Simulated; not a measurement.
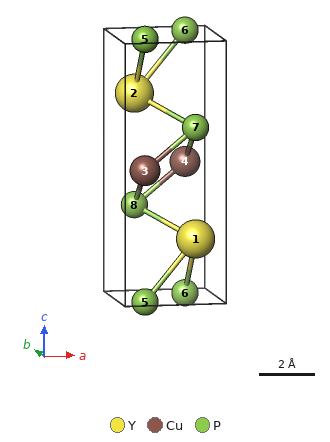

Fig. 1: The structure (ball-and-stick view of the cell of the calculation, seen slightly off an axis; atoms are numbered from 1 in the order of the input). An atom can appear more than once, as a periodic image.

Single-point calculation of YCuP$_{2}$

System: YCuP$_{2}$ (Cmme, 8 atoms in the cell).
Method: DFT r2SCAN, scalar-relativistic, plane waves, PAW, no spin polarisation.

The structure derives from an entry of the Crystallography Open Database. Figures and captions count atoms from 1; the log counts them from 0 in places.

### The input
```yaml
crystal:
  lattice:
    - [2.64459, -2.673135, 0.0]
    - [2.64459, 2.673135, 0.0]
    - [0.0, 0.0, 9.69225]
  atoms:
    - { symbol: "Y", position: [0.75, 0.25, 0.23416] }
    - { symbol: "Y", position: [0.25, 0.75, 0.76584] }
    - { symbol: Cu, position: [0.25, 0.25, 0.5] }
    - { symbol: Cu, position: [0.75, 0.75, 0.5] }
    - { symbol: P, position: [0.25, 0.25, 0.0] }
    - { symbol: P, position: [0.75, 0.75, 0.0] }
    - { symbol: P, position: [0.75, 0.25, 0.6586] }
    - { symbol: P, position: [0.25, 0.75, 0.3414] }
basis:
  ecutwfc: 500
  fft_grid_basis: typed
kpoints:
  mp_grid: { grid: [10, 10, 4] }
hamiltonian:
  xc: r2scan
  pseudopotentials: { kind: paw }
scf:
  occupations: { method: gaussian, width: 0.05 }
  n_extra_bands: 8
output:
  forces: true
  stress: false
  eigenvalues: true
  bader: false
  write_density: false
  volumetric_format: npy
  band_densities:
    - { e_range: [-0.25, 0.25] }
    - { e_range: [-1.2, 0.0] }
    - { e_range: [0.0, 1.2] }
    - { e_range: [-13.46, -8.96] }
    - { e_range: [-8.96, -4.48] }
    - { e_range: [-23.21, -22.86] }
  dos:
    e_range: [-30, 8]
    de: 0.02
    method: { smearing: { sigma: 0.03, scheme: gaussian } }
    projected: { site_lists: { Cu: [Cu], P: [P], "Y": ["Y"] } }
checkpoint:
  read: start.run
  write: ck
  compress: false
  write_wavefunctions: false
  write_every: 100000
```

Machine: 2 threads of Arm Neoverse N1, 98 GiB of memory available, shared host.

Command:
```bash
dft run input.yaml --threads 2 --pin off --max-ram 4096MiB --backend cpu --events-out ev --progress --plain --runs-dir out
```

### What the program printed
```
scf.n_extra_bands = 8 over 40 filled bands (N_el = 80.0): the run solves 48 bands
Engine: dft, aarch64-unknown-linux-gnu
Pseudopotentials: kind: paw
Pseudopotential: Y, paw, valence charge 11, recommended cutoff 500 eV (meta_gga), Y.paw
Pseudopotential: Cu, paw, valence charge 19, recommended cutoff 500 eV (meta_gga), Cu.paw
Pseudopotential: P, paw, valence charge 5, recommended cutoff 500 eV (meta_gga), P.paw
Functional definition: r2SCAN
  parameter k0 = 0.174
  parameter k1 = 0.065
  parameter a1 = 4.9479
  exchange = r2scan_x(k0 = k0, k1 = k1, a1 = a1)
  correlation = r2scan_c
Crystal: 8 atoms, lattice volume = 137.036 Å³
Basis set: ecut = 500 eV, 3495 PW (Γ), exchange–correlation on 120×120×288 points (64 copies of the dense FFT grid, shifted against one another)
Bands: 48, of which v1, the nominal top of the filled ones, is band 40 counted from 1 (39 counted from 0)
Symmetry: 8 space group operations
Space group: Cmme (ITA 67), of the structure as read, at distance tolerance 5.2e-5 Å
k-points: 93 of 400
Non-local potential: Y, projectors of the file, l = 0: 3, l = 1: 2, l = 2: 2, l = 3: 1
Non-local potential: Cu, projectors of the file, l = 0: 3, l = 1: 2, l = 2: 3, l = 3: 1
Non-local potential: P, projectors of the file, l = 0: 2, l = 1: 2, l = 2: 2
PAW form: soft (Blöchl's): semilocal exchange-correlation on the pseudo side does not see the compensation charge
PAW frozen core: Y, regenerated for the run's functional (the file was generated under x = pbe(κ = 0.804, μ = 0.2195149727645171), c = pbe(β = 0.06672455060314922))
PAW frozen core: Cu, regenerated for the run's functional (the file was generated under x = pbe(κ = 0.804, μ = 0.2195149727645171), c = pbe(β = 0.06672455060314922))
PAW frozen core: P, regenerated for the run's functional (the file was generated under x = pbe(κ = 0.804, μ = 0.2195149727645171), c = pbe(β = 0.06672455060314922))
PAW one-centre angular grid: Y, 590 points (default); XC on 160 Gauss nodes
PAW one-centre angular grid: Cu, 590 points (default); XC on 160 Gauss nodes
PAW one-centre angular grid: P, 302 points (default); XC on 160 Gauss nodes
Initial density: read from a saved state, or passed on in memory by an earlier SCF of this step, an earlier step, the calling program or the single point that the run made first
Stability of the state it starts from, as read at its close in the unpolarized treatment: not read negative (Ritz values of 1 − χ₀K, real part plus size of imaginary part, from 0.98 to 0.99, by its mixing steps under the symmetry group of the SCF that read it)
Initial wavefunctions: pseudopotential atomic-orbital guess
Functional: x = r2scan, c = r2scan; τ floored in thin density (d = 2e-4 eV/Å³)
iter 1 solved again at ethr=5.60e-7 eV; its pass at ethr=3.10e-3 eV (dr2=4.48e-4 eV) is discarded
SCF iter   1: F=—  HF=-24026.424057 eV  |F-HF|=—  |Δ(HF+E_count)|=         —  Δρ=3.21e-6  dr2=1.60e-8  dr2_τ=5.37e-10  ethr=5.60e-7  ⟨swp⟩=3.1  Hψ=30872  notcnv=0
eigensolver tolerance schedule: the retry pair's looser diagonalisation over-reported the residual by 27918.28 of it (diagonalisation noise at an unbounded share of the residual, at the tolerance the schedule requests for it); recorded, not acted on — ethr = c·dr2/N_el stays at c = 1.0e-1
preconditioner: auto → Kerker (q_TF=auto, 2.494 Å⁻¹)  [metal: Δε(μ)=0.011 eV  Ē_g=11.151 eV  σ=0.050 eV  W_gap=0.13  n_scr=38 (ndim 8)  ℏωp=24.6 eV  f_vac=0.000  D(μ)=3.29/eV (n_scr^D=18)]
SCF iter   2: F=—  HF=-24026.424052 eV  |F-HF|=—  |Δ(HF+E_count)|=   4.84e-6  Δρ=1.78e-6  dr2=6.08e-9  dr2_τ=4.08e-10  ethr=2.00e-11  ⟨swp⟩=10.4  Hψ=22064  notcnv=0
SCF iter   3: F=-24026.424052 eV  HF=-24026.424052 eV  |F-HF|=7.19e-9  |Δ(HF+E_count)|=  2.76e-10  Δρ=1.93e-6  dr2=9.63e-9  dr2_τ=4.72e-11  ethr=7.60e-12  ⟨swp⟩=2.0  Hψ=12351  notcnv=0
SCF 1 converged in 3 iterations: F = -24026.424052 eV  dr2 = 9.63e-9
  greatest PAW one-centre occupation: 1.000 electrons in one spin orbital (limit 2), on the Cu atom at site 3 (counted from 0), in its partial waves of l = 0
SCF converged after 3 iterations
Free energy (F): -24026.424052 eV
Harris-Foulkes:  -24026.424052 eV  (|F-HF|=7.19e-9)
Internal energy: -24026.419941 eV  (E = F + TS)
E sigma→0 (E₀):  -24026.421997 eV
Entropy (-TS):   -0.004111 eV (-0.514 meV/atom)
Fermi energy:    11.658151 eV
--- Per-component energies (eV) ---
  E_band       = -1060.803972
  E_kinetic    = 1492.897898
  E_local      = -17165.110906  (includes V_loc(G=0)·N_el)
  E_nonlocal   = 1025.356218
  E_hartree    = 7805.026799
  E_xc         = -741.982122
  E_vxc        = -959.933240  (∫ρ·V_xc dr)
  E_paw        = -11345.224866  (= ΣΔE_a)
  E_vpaw       = -1117.714770  (= ΣTr[D̂ρ^β])
  E_aug_tail   = 0.000306  (compensation charges beyond the density's cutoff)
  E_vtau       = 53.661675  (kinetic-family band-sum trace: ∫τ·v_τ [+ j·A + Jᵃ·Aᵃ] dr)
  E_ewald      = -5096.109777
  E_core_change = -1.273492  (= ΣΔE_core)
  E_smearing   = -0.004111  (= −TS)
  E_closure    = 0.000000  (closes the sum)
  Σ components = -24026.424052   (vs F -24026.424052, Δ=0.00e0)
--- Forces (eV/Å), atoms counted from 1 ---
  atom   1  Y      0.00000000     0.00000000    -0.35529621
  atom   2  Y      0.00000000     0.00000000     0.35529621
  atom   3  Cu     0.00000000     0.00000000     0.00000000
  atom   4  Cu     0.00000000     0.00000000     0.00000000
  atom   5  P      0.00000000     0.00000000    -0.00000000
  atom   6  P      0.00000000     0.00000000     0.00000000
  atom   7  P      0.00000000     0.00000000    -0.68888485
  atom   8  P      0.00000000     0.00000000     0.68888485
  max |Σ_I F_I| component: 1.11e-16 eV/Å
--- Band table (eV; the first three rows and the last of 93) ---
  k-point 0: bands = ["-104.8752", "-104.8700", "-60.7440", "-60.7375", "-60.6977", "-60.6949", "-60.6642", "-60.6619", "-31.9754", "-31.9748", "-11.4816", "-11.4365", "-11.2604", "-11.2602", "-11.2583", "-11.2581", "-1.7837", "-0.4893", "0.4854", "5.4133", "5.8902", "6.3373", "7.2900", "7.3088", "7.7659", "7.9038", "7.9648", "8.0551", "8.5107", "8.5553", "8.6136", "8.8294", "9.3873", "9.8187", "9.9206", "9.9514", "10.4625", "10.5039", "12.1534", "12.1823", "12.4910", "14.4911", "14.5568", "14.7912", "14.9441", "15.0782", "15.4147", "15.4856"]
  k-point 1: bands = ["-104.8752", "-104.8700", "-60.7440", "-60.7375", "-60.6977", "-60.6949", "-60.6642", "-60.6619", "-31.9753", "-31.9749", "-11.4781", "-11.4401", "-11.2604", "-11.2602", "-11.2583", "-11.2581", "-1.7551", "-0.5855", "0.5699", "5.4147", "5.6344", "6.6487", "7.2817", "7.3009", "7.7656", "7.8854", "7.9223", "8.0777", "8.5079", "8.5499", "8.5803", "8.9843", "9.3877", "9.8187", "9.8964", "9.9306", "10.2836", "10.5827", "12.1765", "12.2026", "12.3536", "14.3472", "14.4597", "14.8306", "14.9780", "15.3687", "15.5016", "15.5433"]
  k-point 2: bands = ["-104.8752", "-104.8700", "-60.7440", "-60.7375", "-60.6977", "-60.6949", "-60.6642", "-60.6619", "-31.9753", "-31.9749", "-11.4737", "-11.4445", "-11.2604", "-11.2602", "-11.2583", "-11.2581", "-1.7235", "-0.6745", "0.6446", "5.4161", "5.4790", "6.8755", "7.2738", "7.2932", "7.7635", "7.7973", "7.9408", "8.1007", "8.5049", "8.5440", "8.5491", "9.1968", "9.3880", "9.8187", "9.8724", "9.9100", "10.0045", "10.7179", "12.1993", "12.2003", "12.2226", "14.2688", "14.4332", "14.8725", "15.0139", "15.2446", "15.3612", "15.5294"]
  k-point 92: bands = ["-104.8728", "-104.8723", "-60.7409", "-60.7405", "-60.7010", "-60.6986", "-60.6611", "-60.6592", "-31.9478", "-31.9478", "-11.4681", "-11.4626", "-11.4622", "-11.4570", "-11.3759", "-11.3757", "1.0533", "1.0651", "1.5819", "1.7583", "5.4980", "5.5272", "5.7047", "5.7635", "7.7457", "7.8062", "7.8991", "7.9101", "8.1431", "8.1844", "8.7562", "8.8160", "9.0208", "9.0633", "9.0712", "9.0935", "9.3937", "9.5117", "10.1536", "10.2147", "13.9482", "13.9868", "15.8778", "15.9798", "16.1327", "16.2409", "17.0742", "17.1258"]
--- Band densities, each state counted as filled ---
  window                                       electrons  max residual (eV)  cut levels
  e_range: [-0.25, 0.25]                        0.940000             1.2e-4           0
  e_range: [-1.2, 0]                            4.845000             2.8e-6           0
  e_range: [0, 1.2]                             1.340000             1.7e-4           0
  e_range: [-13.46, -8.96]                      7.340000             2.2e-6           0
  e_range: [-8.96, -4.48]                       6.750000             2.3e-6           0
  e_range: [-23.21, -22.86]                    12.000000             8.8e-7           0
```

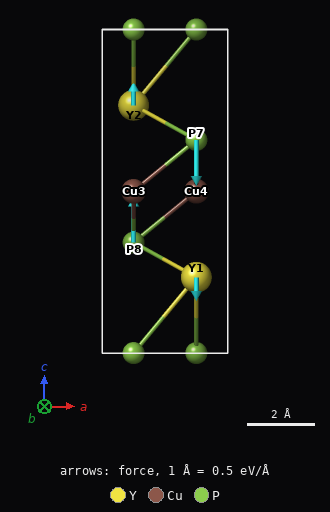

Fig. 2: Forces on the atoms as teal arrows (ball-and-stick view of the cell of the calculation, along the b axis; atoms are numbered from 1 in the order of the input). The largest act on P7, P8 (0.69 eV/Å); Y1, Y2 (0.36 eV/Å). The geometry is not a stationary point of this energy.

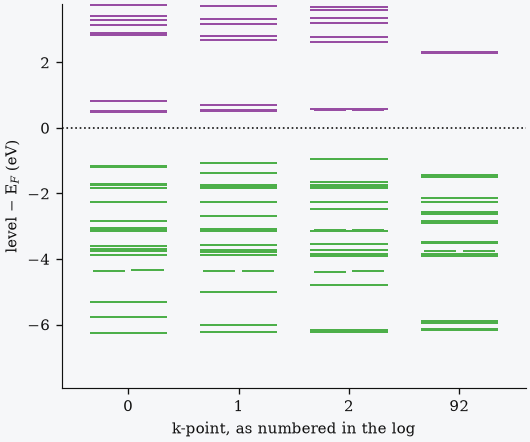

Fig. 3: Kohn–Sham levels near the Fermi level (dotted) at the few k-points that the log prints; levels within 0.02 eV of each other stand side by side. The system is metallic on the full mesh.

### Summary

| quantity | value |
| --- | --- |
| outcome | converged |
| space group (tolerance 0.01 Å) | Cmme (67) |
| electrons treated | 80 |
| free energy | −24026.4241 eV |
| Fermi energy | 11.658 eV |
| gap on the k-point mesh | none (metallic) |
| largest force (length of the vector) | 0.689 eV/Å |
| wall time | 76 s (CPU time 2.5 min) |
| peak memory | 1 GiB |
